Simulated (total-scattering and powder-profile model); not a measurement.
# When intensities mislead: texture in Li₃VO₄

Li₃VO₄ (space group Pmn2₁, No. 31), a = 6.326 Å, b = 5.446 Å and c = 4.947 Å. The lines were simulated for Cu Kα₁ and Kα₂ radiation, once for crystallites that point in all directions alike and once for a sample with a preferred orientation. Lines that stand closer than their width are drawn as one, and each pattern is scaled to its own strongest.

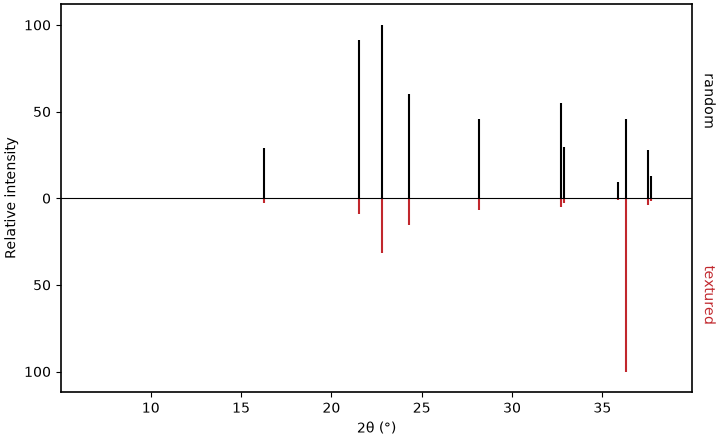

(110) at 21.5° changes most, from 91 % to 9 % of the strongest peak. The texture follows the March–Dollase function with parameter 0.5, under 1: crystallites lie mostly with (001) planes parallel to the sample's surface, as plates do, and reflections of planes near to them gain. All lines stay in place. Only the intensities mislead, for instance when they are used to find atomic positions or phase fractions.
